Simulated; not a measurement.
# ε₂ of tellurium by PBEsol, LDA and r²SCAN

Tellurium (Te) in the trigonal space group P3₁21, a = 4.454 Å and c = 5.924 Å. The same cell was run with PBEsol, LDA and r²SCAN on 9 × 9 × 6 k-points with the bands interpolated in between, from independent transitions between the bands. The plot shows ε₂ for a field along the optic axis.

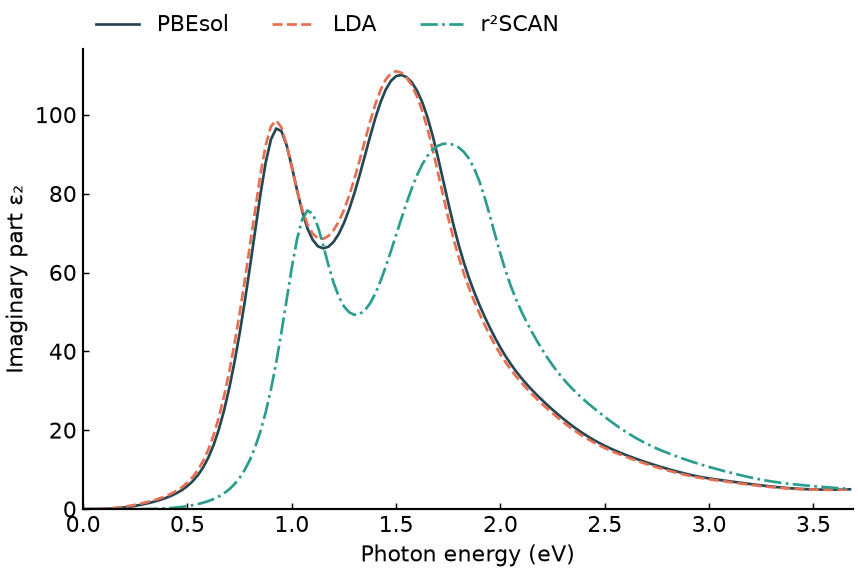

| functional | smallest vertical gap (eV) | ε∞, field along the optic axis |
| --- | --- | --- |
| PBEsol | 0.15 | 65.39 |
| LDA | 0.13 | 67.00 |
| r²SCAN | 0.35 | 49.12 |

r²SCAN opens the widest vertical gap, 0.35 eV, 0.22 eV more than LDA, and has the lowest ε∞. Local fields are left out. These functionals as a rule give too small a gap, while the missing spin–orbit coupling, sizeable for Te, as a rule widens it.

Values given without a source come from calculations.

Measured cost of the runs behind these results (SCF, optical response and bands, Te, 3 atoms, k-mesh 6×6×4, dense mesh 9×9×6), all on 4 threads of Arm Neoverse V1, shared host:

| level | cutoff | wall time |
| --- | --- | --- |
| PBEsol | 420 eV | 9.9 min |
| LDA | 420 eV | 10 min |
| r2SCAN | 500 eV | 3.1 min |
